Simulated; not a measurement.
# C2H7BSi: single points with varied inputs, part 2 of 2

Gaussian basis; the settings change from run to run.

## (7) wB97X-V/def2-TZVPP

Options: multiplicity 3, density fitting with def2-universal-jkfit, relativity set to scalar.

in.yaml

```yaml
crystal:
  periodic: [false, false, false]
  atoms:
    - {symbol: C, position_ang: [0.182816, 2.266009, -0.209622]}
    - {symbol: C, position_ang: [0.187147, 1.037789, 0.326649]}
    - {symbol: B, position_ang: [-0.150831, -0.189972, -0.531923]}
    - {symbol: Si, position_ang: [-0.140646, -2.059141, 0.227453]}
    - {symbol: H, position_ang: [0.421376, 3.159809, 0.361871]}
    - {symbol: H, position_ang: [-0.062837, 2.411053, -1.257704]}
    - {symbol: H, position_ang: [0.442139, 0.951817, 1.382093]}
    - {symbol: H, position_ang: [-0.424051, 0.012966, -1.682730]}
    - {symbol: H, position_ang: [1.200324, -2.363998, 0.810527]}
    - {symbol: H, position_ang: [-0.464895, -3.130667, -0.753109]}
    - {symbol: H, position_ang: [-1.125245, -2.152564, 1.347098]}
basis:
  gaussian: {orbitals: def2-TZVPP, fitting: {mean_field: def2-universal-jkfit}}
magnetization: {spin_polarized: true, initial_magnetization: 2}
hamiltonian: {xc: {name: wB97X-V}, pseudopotentials: {relativity: scalar}}
output: {forces: true}
```

Run with:

```sh
dft run in.yaml --threads 2 --pin off --events-out ev --progress --plain --max-ram 4352MiB
```

What it wrote:

```text
Functional definition: wB97X-V
  name "wB97X-V"
  cite "Mardirossian & Head-Gordon, Phys. Chem. Chem. Phys. 16, 9904 (2014) doi:10.1039/C3CP54374A"
  cite "Becke, J. Chem. Phys. 107, 8554 (1997) doi:10.1063/1.475007"
  cite "Vydrov & Van Voorhis, J. Chem. Phys. 133, 244103 (2010) doi:10.1063/1.3521275"
  parameter omega = 0.3/bohr
  parameter cx = 0.167
  parameter cx1 = 0.603
  parameter cx2 = 1.194
  parameter css0 = 0.556
  parameter css1 = -0.257
  parameter cos0 = 1.219
  parameter cos1 = -1.850
  parameter b = 6.0
  parameter c = 0.01
  exchange = spin_sum(e_x_unif_sr(omega)*poly(b97_u_x, 1 - cx, cx1, cx2)) + cx*exact_x_sr(omega) + exact_x_lr(omega)
  correlation = spin_sum(e_c_pw_same_spin*poly(b97_u_same, css0, css1))
      + integral(e_c_pw_opposite_spin*poly(b97_u_opposite, cos0, cos1)) + vv10(b, c)
479 factors; integrals over basis functions are off by at most 1.1e0 eV
479 factors; integrals over basis functions are off by at most 2.5e-6 eV
mean field evaluation 1: about -10745.6240 eV, gradient 3.3e1 eV
mean field evaluation 2: about -10744.4193 eV, gradient 3.7e1 eV
mean field evaluation 4: about -10751.7851 eV, gradient 2.1e0 eV
mean field evaluation 8: about -10751.9075 eV, gradient 2.1e-1 eV
mean field evaluation 16: about -10751.9101 eV, gradient 2.9e-3 eV
mean field evaluation 32: about -10751.6635 eV, gradient 8.5e-1 eV
mean field -10751.91009338 eV, -395.1254080252 hartree, gradient 1.7e-5 eV, S^2 2.029879; 2 other end points of the search recorded, 0 dependent functions left out
the calculation of the forces begins
reference -10751.91009160 eV, -395.1254079599 hartree; 20, 18 occupied and 213, 215 virtual orbitals, 479 factors
Total energy: -10751.91009160 eV, -395.1254079599 hartree
Relativity: scalar
Atom 0 at     0.182816     2.266009    -0.209622 Å, force    -0.073092     0.570465    -0.567698 eV/Å
Atom 1 at     0.187147     1.037789     0.326649 Å, force     0.114045    -1.750720     1.067653 eV/Å
Atom 2 at    -0.150831    -0.189972    -0.531923 Å, force     0.194849     3.032346    -0.363768 eV/Å
Atom 3 at    -0.140646    -2.059141     0.227453 Å, force     0.007599    -1.514793     0.648724 eV/Å
Atom 4 at     0.421376     3.159809     0.361871 Å, force    -0.015930    -0.125528     0.047170 eV/Å
Atom 5 at    -0.062837     2.411053    -1.257704 Å, force     0.006441     0.081491    -0.023768 eV/Å
Atom 6 at     0.442139     0.951817     1.382093 Å, force     0.016725     0.083830     0.045142 eV/Å
Atom 7 at    -0.424051     0.012966    -1.682730 Å, force    -0.234660    -1.336406    -0.412317 eV/Å
Atom 8 at     1.200324    -2.363998     0.810527 Å, force    -0.018033     0.277662    -0.131039 eV/Å
Atom 9 at    -0.464895    -3.130667    -0.753109 Å, force    -0.003316     0.416822    -0.178048 eV/Å
Atom 10 at    -1.125245    -2.152564     1.347098 Å, force     0.005372     0.264830    -0.132050 eV/Å
Dipole moment:     0.000618    -0.335821     0.127058 e Å
```

It took 28 s on 2 threads of Arm Neoverse V1, shared host; peak memory 0.69 GiB.

Largest force 3.060 eV/Å, dipole 1.72 D, ⟨S²⟩ 2.030.

## (8) RPA/cc-pVTZ

This run has high accuracy.

in.yaml: that of step 7 with these lines changed.

```diff
@@ -15,5 +15,5 @@
 basis:
-  gaussian: {orbitals: def2-TZVPP, fitting: {mean_field: def2-universal-jkfit}}
-magnetization: {spin_polarized: true, initial_magnetization: 2}
-hamiltonian: {xc: {name: wB97X-V}, pseudopotentials: {relativity: scalar}}
-output: {forces: true}
+  gaussian: {orbitals: cc-pVTZ}
+hamiltonian: {xc: {name: HSE06}}
+correlation: {method: rpa}
+accuracy: high
```

Launched as before.

What it wrote:

```text
Functional definition: HSE06
  name "HSE06"
  cite "Heyd, Scuseria & Ernzerhof, J. Chem. Phys. 118, 8207 (2003) doi:10.1063/1.1564060"
  cite "Krukau, Vydrov, Izmaylov & Scuseria, J. Chem. Phys. 125, 224106 (2006) doi:10.1063/1.2404663"
  cite "Heyd & Scuseria, J. Chem. Phys. 120, 7274 (2004) doi:10.1063/1.1668634"
  cite "Ernzerhof & Perdew, J. Chem. Phys. 109, 3313 (1998) doi:10.1063/1.476928"
  cite "Perdew, Burke & Ernzerhof, Phys. Rev. Lett. 77, 3865 (1996) doi:10.1103/PhysRevLett.77.3865"
  parent pbe
  parameter a = 0.25
  parameter omega = 0.11/bohr
  # The whole range is PBE's own exchange, as in plane waves. The composition of these papers is wPBEh.
  exchange = pbe_x - a*pbe_x_sr(omega) + a*exact_x_sr(omega)
  correlation = pbe_c
3964 factors; integrals over basis functions are off by at most 1.8e-8 eV
115 factors; integrals over basis functions are off by at most 1.6e-9 eV
mean field evaluation 1: about -10728.7095 eV, gradient 4.6e1 eV
mean field evaluation 2: about -10728.8812 eV, gradient 4.6e1 eV
mean field evaluation 4: about -10734.1330 eV, gradient 5.8e0 eV
mean field evaluation 8: about -10734.2396 eV, gradient 4.6e-1 eV
mean field evaluation 16: about -10734.2403 eV, gradient 7.5e-5 eV
mean field -10734.24032267 eV, -394.4760559285 hartree, gradient 6.8e-8 eV, S^2 0.000000; 0 other end points of the search recorded, 0 dependent functions left out
8 core orbitals not correlated: weight in the atoms' cores, before any rotation towards them, 1.000 or more for the frozen orbitals, at most 0.000 for the correlated occupied ones
reference -10705.09019315 eV, -393.4048084274 hartree; 11, 11 occupied and 203, 203 virtual orbitals, 3964 factors
Total energy: -10730.30550004 eV, -394.3314538643 hartree
```

Run time: 38 s. Hardware: 2 threads of Arm Neoverse V1, shared host; peak memory 1.6 GiB.

## (9) B3LYP5/aug-pcseg-2

in.yaml: that of step 8 with these lines changed.

```diff
@@ -15,5 +15,4 @@
 basis:
-  gaussian: {orbitals: cc-pVTZ}
-hamiltonian: {xc: {name: HSE06}}
-correlation: {method: rpa}
-accuracy: high
+  gaussian: {orbitals: aug-pcseg-2}
+hamiltonian: {xc: {name: B3LYP5}}
+output: {forces: true}
```

Same command.

What it wrote:

```text
Functional definition: B3LYP5
  name "B3LYP5"
  cite "Stephens, Devlin, Chabalowski & Frisch, J. Phys. Chem. 98, 11623 (1994) doi:10.1021/j100096a001"
  cite "Becke, Phys. Rev. A 38, 3098 (1988) doi:10.1103/PhysRevA.38.3098"
  cite "Lee, Yang & Parr, Phys. Rev. B 37, 785 (1988) doi:10.1103/PhysRevB.37.785"
  cite "Vosko, Wilk & Nusair, Can. J. Phys. 58, 1200 (1980) doi:10.1139/p80-159"
  parameter a0 = 0.2
  parameter ax = 0.72
  parameter ac = 0.81
  exchange = (1 - a0 - ax)*slater_x + ax*b88_x + a0*exact_x
  correlation = (1 - ac)*vwn5_c + ac*lyp_c
1375 factors; their error is unknown
mean field evaluation 1: about -10731.3763 eV, gradient 5.5e1 eV
mean field evaluation 2: about -10726.2022 eV, gradient 6.8e1 eV
mean field evaluation 4: about -10739.2038 eV, gradient 3.3e0 eV
mean field evaluation 8: about -10739.2372 eV, gradient 4.0e-1 eV
mean field evaluation 16: about -10739.2375 eV, gradient 3.2e-5 eV
mean field -10739.23745048 eV, -394.6596969884 hartree, gradient 3.2e-5 eV, S^2 0.000000; 0 other end points of the search recorded, 0 dependent functions left out
the calculation of the forces begins
reference -10739.23780214 eV, -394.6597099118 hartree; 19, 19 occupied and 330, 330 virtual orbitals, 1375 factors
Total energy: -10739.23780214 eV, -394.6597099118 hartree
Atom 0 at     0.182816     2.266009    -0.209622 Å, force     0.013203     0.202770    -0.052711 eV/Å
Atom 1 at     0.187147     1.037789     0.326649 Å, force     0.010051    -0.070593     0.063004 eV/Å
Atom 2 at    -0.150831    -0.189972    -0.531923 Å, force    -0.031863    -0.002171    -0.116305 eV/Å
Atom 3 at    -0.140646    -2.059141     0.227453 Å, force    -0.000816    -0.123577     0.044442 eV/Å
Atom 4 at     0.421376     3.159809     0.361871 Å, force    -0.019953    -0.049627    -0.048902 eV/Å
Atom 5 at    -0.062837     2.411053    -1.257704 Å, force     0.020274     0.018124     0.084390 eV/Å
Atom 6 at     0.442139     0.951817     1.382093 Å, force    -0.014318     0.010274    -0.059944 eV/Å
Atom 7 at    -0.424051     0.012966    -1.682730 Å, force     0.026297    -0.028137     0.112845 eV/Å
Atom 8 at     1.200324    -2.363998     0.810527 Å, force    -0.064244     0.002004    -0.025961 eV/Å
Atom 9 at    -0.464895    -3.130667    -0.753109 Å, force     0.016413     0.048476     0.050981 eV/Å
Atom 10 at    -1.125245    -2.152564     1.347098 Å, force     0.044957    -0.007543    -0.051839 eV/Å
Dipole moment:     0.042490     0.400640     0.004296 e Å
```

Wall time 14 s (2 threads of Arm Neoverse V1, shared host); peak memory 1.2 GiB.

Largest force 0.210 eV/Å, dipole 1.94 D.

## (10) r2SCAN/def2-mTZVP

This run has finite nuclei.

in.yaml: that of step 9 with these lines changed.

```diff
@@ -15,4 +15,3 @@
 basis:
-  gaussian: {orbitals: aug-pcseg-2}
-hamiltonian: {xc: {name: B3LYP5}}
-output: {forces: true}
+  gaussian: {orbitals: def2-mTZVP, nuclear_model: gaussian}
+hamiltonian: {xc: {name: r2SCAN}}
```

Same command.

What it wrote:

```text
Functional definition: r2SCAN
  name "r2SCAN"
  cite "Furness, Kaplan, Ning, Perdew & Sun, J. Phys. Chem. Lett. 11, 8208 (2020) doi:10.1021/acs.jpclett.0c02405"
  cite "Furness, Kaplan, Ning, Perdew & Sun, J. Phys. Chem. Lett. 11, 9248 (2020) doi:10.1021/acs.jpclett.0c03077"
  parent r2scan
  parameter k0 = 0.174
  parameter k1 = 0.065
  parameter a1 = 4.9479
  exchange = r2scan_x(k0 = k0, k1 = k1, a1 = a1)
  correlation = r2scan_c
1064 factors; their error is unknown
mean field evaluation 1: about -10731.6626 eV, gradient 5.2e1 eV
mean field evaluation 2: about -10725.7993 eV, gradient 6.7e1 eV
mean field evaluation 4: about -10738.4222 eV, gradient 5.3e0 eV
mean field evaluation 8: about -10738.4777 eV, gradient 3.4e-1 eV
mean field evaluation 16: about -10738.4779 eV, gradient 4.8e-5 eV
mean field -10738.47789763 eV, -394.6317839362 hartree, gradient 4.8e-5 eV, S^2 0.000000; 0 other end points of the search recorded, 0 dependent functions left out
reference -10738.47791200 eV, -394.6317844643 hartree; 19, 19 occupied and 81, 81 virtual orbitals, 1064 factors
Total energy: -10738.47791200 eV, -394.6317844643 hartree
```

Run time: 2.4 s. Hardware: 2 threads of Arm Neoverse V1, shared host.

## (11) All runs side by side

```
             level  charge  multiplicity  geometry  functions  energy (eV)   time
   HSE06/def2-TZVP       0             1    shaken        172   -10720.676  2.8 s
     CCSD(T)/6-31G       0             1    scaled         54   -10708.103  0.6 s
 PBE0-DH/def2-SVPD       0             1    shaken        140   -10727.613  4.1 s
      SPW92/6-31G*       0             1    shaken         78   -10677.415  3.3 s
revPBE/aug-pcseg-2      -1             2   relaxed        349   -10740.867   42 s
wB97X-V/def2-TZVPP       0             3   relaxed        233   -10751.910   28 s
       RPA/cc-pVTZ       0             1   relaxed        222   -10730.306   38 s
B3LYP5/aug-pcseg-2       0             1   relaxed        349   -10739.238   14 s
 r2SCAN/def2-mTZVP       0             1   relaxed        100   -10738.478  2.4 s
```

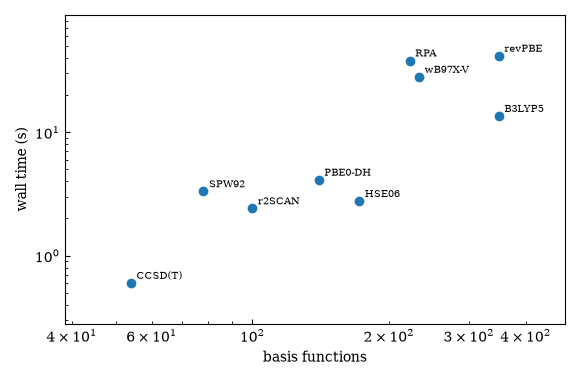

Wall time against the number of basis functions (shared host).

## (12) Summary of results

This closing draws on all 2 parts.

| quantity | value |
| --- | --- |
| runs | 9 |
| quickest | CCSD(T)/6-31G, 0.6 s |
| slowest | revPBE/aug-pcseg-2, 42 s |
| spread of total energies, same state and geometry | 8.9 eV |

What this shows: Run time spans a factor of 69, from CCSD(T)/6-31G to revPBE/aug-pcseg-2. The jobs differ in tasks and options as well as level. The totals spread over 9 eV; they can't be compared across methods or bases. At the PBE0-D4/def2-TZVP geometry and in the same state, runs without warnings or point charges leave forces up to 0.21 eV/Å (B3LYP5/aug-pcseg-2), against 10.6 eV/Å where the atoms were moved.
